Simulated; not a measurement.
## Geometry relaxation, with input and output: GeH$_{6}$S

The run: geometry relaxation of GeH$_{6}$S, SMILES S.[GeH4]. Method and program: RKS PBE0-D4/def2-TZVP.

Figures and captions count atoms from 1; the log counts them from 0 in places.

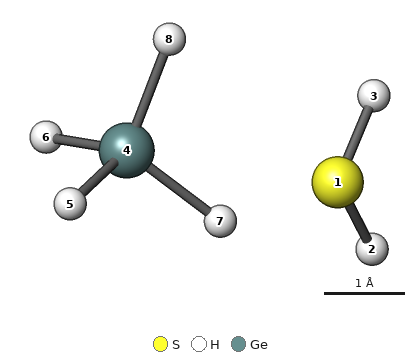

**Figure 1.** The structure as given in the input (ball-and-stick view, seen at a tilt; atoms are numbered from 1 in the order of the input). Sticks mark near contacts.

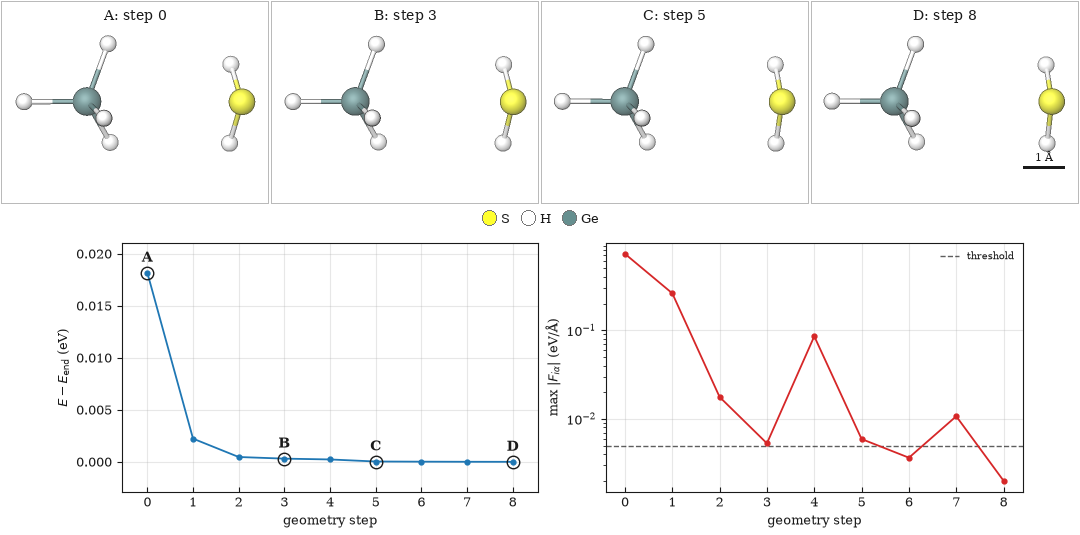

**Figure 2.** Frames of the relaxation (ball-and-stick view, seen at a tilt) above the curves, on which the letters mark them (the first geometry is step 0 here and step 1 in the log).

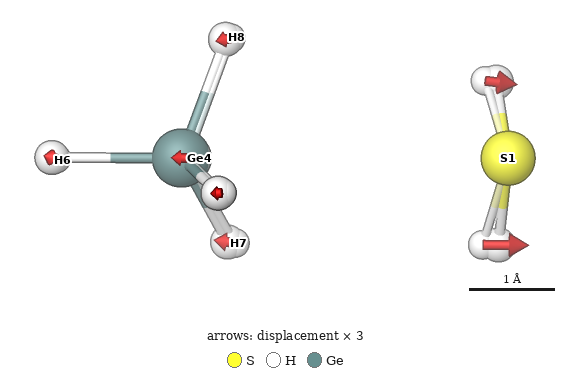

**Figure 3.** Start (faint) and end (solid) with the displacements as red arrows, magnified 3 times (ball-and-stick view, seen at a tilt). The two geometries are laid on each other by the best rigid fit. H2 moves most after the best rigid fit: 0.19 Å. Largest moves by element: H 0.19 Å, Ge 0.06 Å, S 0.01 Å. Among the contacts that change: S1–H2 1.361 → 1.342 Å, Ge4–H6 1.552 → 1.538 Å, Ge4–H7 1.549 → 1.535 Å, Ge4–H5 1.545 → 1.532 Å. Over 8 geometry steps the energy falls by 0.018 eV. Largest force component: 0.73 eV/Å at the start, 0.002 eV/Å at the end. (Atoms are counted from 1 in the order of the input.)

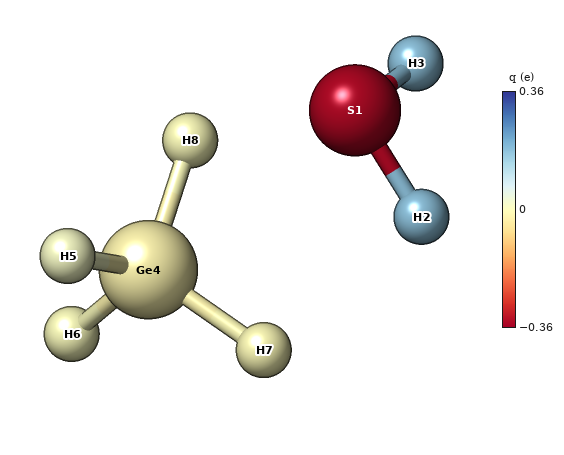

**Figure 4.** Mulliken charges, as the colour of each atom (ball-and-stick view, seen at a tilt; atoms are numbered from 1 in the order of the input; Mulliken charges depend strongly on the basis). By element: S −0.34, H −0.01 to +0.18 and Ge −0.02 e.

The input that produced these results follows, with the program's output.

Input:
```yaml
crystal:
  periodic: [false, false, false]
  atoms:
    - {symbol: S, position_ang: [0.554243, -0.073967, -2.411934]}
    - {symbol: H, position_ang: [-0.347870, -1.066672, -2.182400]}
    - {symbol: H, position_ang: [-0.410728, 0.876970, -2.282750]}
    - {symbol: Ge, position_ang: [0.047921, 0.052673, 1.367846]}
    - {symbol: H, position_ang: [1.507629, -0.398765, 1.139406]}
    - {symbol: H, position_ang: [-0.246180, 0.097549, 2.891569]}
    - {symbol: H, position_ang: [-0.928356, -0.951208, 0.705750]}
    - {symbol: H, position_ang: [-0.176657, 1.463420, 0.772613]}
basis:
  gaussian: {orbitals: def2-TZVP}
hamiltonian: {xc: pbe0, dispersion: d4}
relax: {f_tol: 0.005, max_steps: 200}
```

Command:
```bash
dft run in.yaml --threads 4 --pin off --events-out ev --progress --plain --max-ram 9574MiB
```

The program's output:
```
Functional definition: PBE0
  name "PBE0"
  cite "Adamo & Barone, J. Chem. Phys. 110, 6158 (1999) doi:10.1063/1.478522"
  cite "Perdew, Burke & Ernzerhof, Phys. Rev. Lett. 77, 3865 (1996) doi:10.1103/PhysRevLett.77.3865"
  parent pbe
  parameter a = 0.25
  parameter kappa = 0.804
  parameter beta = 0.06672455060314922
  exchange = (1 - a)*pbe_x(kappa = kappa, mu = beta*pi^2/3) + a*exact_x
  correlation = pbe_c(beta = beta)
936 factors; their error is unknown
mean field evaluation 1: about -67439.2749 eV, gradient 1.9e1 eV
mean field evaluation 2: about -67439.5355 eV, gradient 1.7e1 eV
mean field evaluation 4: about -67439.8578 eV, gradient 7.5e-1 eV
mean field evaluation 8: about -67440.1521 eV, gradient 1.8e-2 eV
mean field -67440.15214869 eV, -2478.3798788875 hartree, gradient 1.0e-5 eV, S^2 0.000000; 0 other end points of the search recorded, 0 dependent functions left out
the calculation of the forces begins
reference -67440.15217867 eV, -2478.3798799892 hartree; 27, 27 occupied and 94, 94 virtual orbitals, 936 factors
relax step   1: F+E_penalty+E_count = -67440.24163758 eV  Δ(F+E_penalty+E_count) = +0.000e0 eV  max|allowed force component| = 7.279e-1 eV/Å  Δτ_max = 0.0000 Å  (23 SCF iters, accepted)
these checks for a lower state are left out or cut short: starts, cluster_reference, orbital_swaps, neighbouring_geometries, increment
936 factors; their error is unknown
mean field evaluation 16: about -67439.8776 eV, gradient 4.1e-3 eV
mean field -67440.17141175 eV, -2478.3805867919 hartree, gradient 6.6e-6 eV, S^2 0.000000; 0 other end points of the search recorded, 0 dependent functions left out
the calculation of the forces begins
reference -67440.17144203 eV, -2478.3805879044 hartree; 27, 27 occupied and 94, 94 virtual orbitals, 936 factors
relax step   2: F+E_penalty+E_count = -67440.25758061 eV  Δ(F+E_penalty+E_count) = -1.594e-2 eV  max|allowed force component| = 2.611e-1 eV/Å  Δτ_max = 0.0761 Å  (28 SCF iters, accepted)
these checks for a lower state are left out or cut short: starts, cluster_reference, orbital_swaps, neighbouring_geometries, increment
936 factors; their error is unknown
mean field -67440.17178648 eV, -2478.3806005630 hartree, gradient 6.7e-6 eV, S^2 0.000000; 0 other end points of the search recorded, 0 dependent functions left out
the calculation of the forces begins
reference -67440.17181657 eV, -2478.3806016688 hartree; 27, 27 occupied and 94, 94 virtual orbitals, 936 factors
relax step   3: F+E_penalty+E_count = -67440.25934656 eV  Δ(F+E_penalty+E_count) = -1.766e-3 eV  max|allowed force component| = 1.766e-2 eV/Å  Δτ_max = 0.0445 Å  (28 SCF iters, accepted)
these checks for a lower state are left out or cut short: starts, cluster_reference, orbital_swaps, neighbouring_geometries, increment
936 factors; their error is unknown
mean field evaluation 32: about -67440.1723 eV, gradient 2.6e-5 eV
mean field -67440.17233063 eV, -2478.3806205599 hartree, gradient 6.7e-6 eV, S^2 0.000000; 0 other end points of the search recorded, 0 dependent functions left out
the calculation of the forces begins
reference -67440.17236075 eV, -2478.3806216670 hartree; 27, 27 occupied and 94, 94 virtual orbitals, 936 factors
relax step   4: F+E_penalty+E_count = -67440.25950420 eV  Δ(F+E_penalty+E_count) = -1.576e-4 eV  max|allowed force component| = 5.296e-3 eV/Å  Δτ_max = 0.0226 Å  (28 SCF iters, accepted)
these checks for a lower state are left out or cut short: starts, cluster_reference, orbital_swaps, neighbouring_geometries, increment
936 factors; their error is unknown
mean field -67440.17275027 eV, -2478.3806359816 hartree, gradient 7.0e-6 eV, S^2 0.000000; 0 other end points of the search recorded, 0 dependent functions left out
the calculation of the forces begins
reference -67440.17278041 eV, -2478.3806370892 hartree; 27, 27 occupied and 94, 94 virtual orbitals, 936 factors
relax step   5: F+E_penalty+E_count = -67440.25958203 eV  Δ(F+E_penalty+E_count) = -7.783e-5 eV  max|allowed force component| = 8.550e-2 eV/Å  Δτ_max = 0.0574 Å  (27 SCF iters, accepted)
these checks for a lower state are left out or cut short: starts, cluster_reference, orbital_swaps, neighbouring_geometries, increment
936 factors; their error is unknown
mean field -67440.17292679 eV, -2478.3806424686 hartree, gradient 6.7e-6 eV, S^2 0.000000; 0 other end points of the search recorded, 0 dependent functions left out
the calculation of the forces begins
reference -67440.17295696 eV, -2478.3806435771 hartree; 27, 27 occupied and 94, 94 virtual orbitals, 936 factors
relax step   6: F+E_penalty+E_count = -67440.25978017 eV  Δ(F+E_penalty+E_count) = -1.981e-4 eV  max|allowed force component| = 5.925e-3 eV/Å  Δτ_max = 0.0160 Å  (28 SCF iters, accepted)
these checks for a lower state are left out or cut short: starts, cluster_reference, orbital_swaps, neighbouring_geometries, increment
936 factors; their error is unknown
mean field -67440.17303371 eV, -2478.3806463979 hartree, gradient 6.7e-6 eV, S^2 0.000000; 0 other end points of the search recorded, 0 dependent functions left out
the calculation of the forces begins
reference -67440.17306388 eV, -2478.3806475066 hartree; 27, 27 occupied and 94, 94 virtual orbitals, 936 factors
relax step   7: F+E_penalty+E_count = -67440.25979577 eV  Δ(F+E_penalty+E_count) = -1.560e-5 eV  max|allowed force component| = 3.648e-3 eV/Å  Δτ_max = 0.0126 Å  (28 SCF iters, accepted)
these checks for a lower state are left out or cut short: starts, cluster_reference, orbital_swaps, neighbouring_geometries, increment
936 factors; their error is unknown
mean field -67440.17320408 eV, -2478.3806526588 hartree, gradient 6.7e-6 eV, S^2 0.000000; 0 other end points of the search recorded, 0 dependent functions left out
the calculation of the forces begins
reference -67440.17323428 eV, -2478.3806537684 hartree; 27, 27 occupied and 94, 94 virtual orbitals, 936 factors
relax step   8: F+E_penalty+E_count = -67440.25980579 eV  Δ(F+E_penalty+E_count) = -1.002e-5 eV  max|allowed force component| = 1.070e-2 eV/Å  Δτ_max = 0.0161 Å  (28 SCF iters, accepted)
these checks for a lower state are left out or cut short: starts, cluster_reference, orbital_swaps, neighbouring_geometries, increment
936 factors; their error is unknown
mean field evaluation 64: about -67439.8785 eV, gradient 1.6e-1 eV
mean field -67440.17314833 eV, -2478.3806506099 hartree, gradient 1.3e-5 eV, S^2 0.000000; 0 other end points of the search recorded, 0 dependent functions left out
the calculation of the forces begins
reference -67440.17317852 eV, -2478.3806517192 hartree; 27, 27 occupied and 94, 94 virtual orbitals, 936 factors
relax step   9: F+E_penalty+E_count = -67440.25981050 eV  Δ(F+E_penalty+E_count) = -4.715e-6 eV  max|allowed force component| = 2.005e-3 eV/Å  Δτ_max = 0.0024 Å  (21 SCF iters, accepted)
936 factors; their error is unknown
mean field -67440.17314833 eV, -2478.3806506099 hartree, gradient 1.3e-5 eV, S^2 0.000000; 1 other end points of the search recorded, 0 dependent functions left out
the calculation of the forces begins
reference -67440.17317852 eV, -2478.3806517192 hartree; 27, 27 occupied and 94, 94 virtual orbitals, 936 factors
Total energy: -67440.25984069 eV, -2478.3838364954 hartree
Atom 0 at     0.546727    -0.066065    -2.407219 Å, force    -0.002005    -0.000939    -0.000189 eV/Å
Atom 1 at    -0.337419    -1.074253    -2.368163 Å, force     0.001683     0.001256     0.000092 eV/Å
Atom 2 at    -0.425490     0.858227    -2.413806 Å, force     0.000414    -0.000488     0.000027 eV/Å
Atom 3 at     0.047847     0.056153     1.432006 Å, force    -0.000665    -0.000151    -0.000418 eV/Å
Atom 4 at     1.489578    -0.400225     1.185286 Å, force     0.000130    -0.000099    -0.000135 eV/Å
Atom 5 at    -0.218618     0.110528     2.945529 Å, force     0.000023     0.000068     0.000030 eV/Å
Atom 6 at    -0.931633    -0.936630     0.791247 Å, force     0.000141     0.000229     0.000091 eV/Å
Atom 7 at    -0.170991     1.452265     0.835221 Å, force     0.000279     0.000125     0.000503 eV/Å
Dipole moment:    -0.210046    -0.012933    -0.053841 e Å
```

Trajectory as extended XYZ (Å, eV, eV/Å), 9 frames, from step=1 to step=9:
```
8
Properties=species:S:1:pos:R:3:forces:R:3 step=1 energy=-67440.24164
S     0.5542   -0.0740   -2.4119   -0.7279  -0.0156   0.1292
H    -0.3479   -1.0667   -2.1824    0.3539   0.3258  -0.0929
H    -0.4107    0.8770   -2.2828    0.3743  -0.3112  -0.0584
Ge    0.0479    0.0527    1.3678   -0.0189   0.0017   0.0515
H     1.5076   -0.3988    1.1394   -0.2145   0.0670   0.0290
H    -0.2462    0.0975    2.8916    0.0475  -0.0069  -0.2376
H    -0.9284   -0.9512    0.7057    0.1486   0.1499   0.0952
H    -0.1767    1.4634    0.7726    0.0371  -0.2108   0.0841
8
Properties=species:S:1:pos:R:3:forces:R:3 step=2 energy=-67440.25758
S     0.5415   -0.0769   -2.4869   -0.2611  -0.0048   0.0640
H    -0.3437   -1.0685   -2.2579    0.1246   0.1424  -0.0358
H    -0.4076    0.8724   -2.3541    0.1340  -0.1373  -0.0209
Ge    0.0480    0.0547    1.4153   -0.0122  -0.0005   0.0040
H     1.4957   -0.3931    1.1834   -0.0166   0.0056   0.0040
H    -0.2429    0.0993    2.9260    0.0093  -0.0003  -0.0324
H    -0.9185   -0.9405    0.7543    0.0167   0.0149   0.0090
H    -0.1725    1.4527    0.8199    0.0053  -0.0198   0.0081
8
Properties=species:S:1:pos:R:3:forces:R:3 step=3 energy=-67440.25935
S     0.5404   -0.0750   -2.4424   -0.0019  -0.0017   0.0021
H    -0.3452   -1.0634   -2.2474    0.0020  -0.0024  -0.0041
H    -0.4088    0.8671   -2.3387   -0.0007   0.0039  -0.0027
Ge    0.0478    0.0542    1.4011    0.0039  -0.0006  -0.0074
H     1.4943   -0.3929    1.1713    0.0119  -0.0040  -0.0011
H    -0.2413    0.0993    2.9093   -0.0049   0.0007   0.0177
H    -0.9163   -0.9401    0.7405   -0.0080  -0.0068  -0.0015
H    -0.1708    1.4507    0.8066   -0.0024   0.0108  -0.0030
8
Properties=species:S:1:pos:R:3:forces:R:3 step=4 energy=-67440.25950
S     0.5407   -0.0749   -2.4440   -0.0010  -0.0015   0.0036
H    -0.3469   -1.0656   -2.2699    0.0014   0.0004  -0.0033
H    -0.4112    0.8660   -2.3538   -0.0010   0.0011  -0.0019
Ge    0.0490    0.0549    1.4086   -0.0023  -0.0010  -0.0038
H     1.4958   -0.3929    1.1787    0.0027  -0.0008   0.0004
H    -0.2410    0.1002    2.9175    0.0007   0.0008   0.0053
H    -0.9164   -0.9396    0.7488   -0.0009  -0.0013   0.0001
H    -0.1700    1.4519    0.8141    0.0004   0.0023  -0.0004
8
Properties=species:S:1:pos:R:3:forces:R:3 step=5 energy=-67440.25958
S     0.5427   -0.0735   -2.4237   -0.0855  -0.0219   0.0077
H    -0.3528   -1.0712   -2.3267    0.0516   0.0498  -0.0061
H    -0.4197    0.8629   -2.3915    0.0348  -0.0276  -0.0019
Ge    0.0514    0.0562    1.4230   -0.0100  -0.0014  -0.0014
H     1.4984   -0.3927    1.1931   -0.0044   0.0015   0.0016
H    -0.2378    0.1028    2.9330    0.0054   0.0006  -0.0077
H    -0.9154   -0.9383    0.7646    0.0058   0.0048   0.0044
H    -0.1667    1.4538    0.8283    0.0023  -0.0058   0.0033
8
Properties=species:S:1:pos:R:3:forces:R:3 step=6 energy=-67440.25978
S     0.5448   -0.0713   -2.4166    0.0013   0.0035   0.0003
H    -0.3465   -1.0708   -2.3413   -0.0019  -0.0018  -0.0005
H    -0.4184    0.8622   -2.3937    0.0007  -0.0017  -0.0006
Ge    0.0484    0.0556    1.4245    0.0059   0.0011   0.0025
H     1.4934   -0.3953    1.1865   -0.0021  -0.0004  -0.0010
H    -0.2272    0.1081    2.9364   -0.0014  -0.0002  -0.0009
H    -0.9234   -0.9401    0.7768   -0.0012   0.0000   0.0003
H    -0.1711    1.4515    0.8274   -0.0013  -0.0005  -0.0002
8
Properties=species:S:1:pos:R:3:forces:R:3 step=7 energy=-67440.25980
S     0.5455   -0.0696   -2.4125    0.0018   0.0006   0.0000
H    -0.3441   -1.0718   -2.3536   -0.0007  -0.0013  -0.0001
H    -0.4207    0.8609   -2.4026   -0.0009   0.0006  -0.0003
Ge    0.0490    0.0559    1.4282   -0.0036  -0.0007  -0.0012
H     1.4926   -0.3973    1.1864   -0.0007   0.0012   0.0015
H    -0.2249    0.1094    2.9403    0.0031   0.0004   0.0009
H    -0.9258   -0.9388    0.7835   -0.0009  -0.0021  -0.0012
H    -0.1717    1.4513    0.8304    0.0019   0.0012   0.0004
8
Properties=species:S:1:pos:R:3:forces:R:3 step=8 energy=-67440.25981
S     0.5466   -0.0669   -2.4091   -0.0107  -0.0051   0.0006
H    -0.3396   -1.0736   -2.3689    0.0077   0.0062  -0.0001
H    -0.4243    0.8589   -2.4144    0.0031  -0.0012   0.0000
Ge    0.0480    0.0560    1.4326   -0.0016   0.0001  -0.0004
H     1.4902   -0.3994    1.1872    0.0013  -0.0007  -0.0005
H    -0.2195    0.1110    2.9459   -0.0001  -0.0004   0.0000
H    -0.9302   -0.9378    0.7915    0.0005   0.0012   0.0004
H    -0.1711    1.4518    0.8353   -0.0002  -0.0002   0.0000
8
Properties=species:S:1:pos:R:3:forces:R:3 step=9 energy=-67440.25981
S     0.5467   -0.0661   -2.4072   -0.0020  -0.0009  -0.0002
H    -0.3374   -1.0743   -2.3682    0.0017   0.0013   0.0001
H    -0.4255    0.8582   -2.4138    0.0004  -0.0005   0.0000
Ge    0.0478    0.0562    1.4320   -0.0007  -0.0002  -0.0004
H     1.4896   -0.4002    1.1853    0.0001  -0.0001  -0.0001
H    -0.2186    0.1105    2.9455    0.0000   0.0001   0.0000
H    -0.9316   -0.9366    0.7912    0.0001   0.0002   0.0001
H    -0.1710    1.4523    0.8352    0.0003   0.0001   0.0005
```

Results in brief:

```csv
quantity,value
outcome,converged
total energy,−67440.2598 eV
mean-field energy,−67440.1732 eV
dispersion energy,−0.0867 eV
SCF solution under orbital rotations,stable
largest force (length of the vector) at the end,0.002 eV/Å
dipole moment,1.04 D
hardware,"4 threads of Intel Xeon, 31 GiB of memory available, shared host"
wall time,6.5 s (CPU time 21 s)
peak memory,0.25 GiB
```
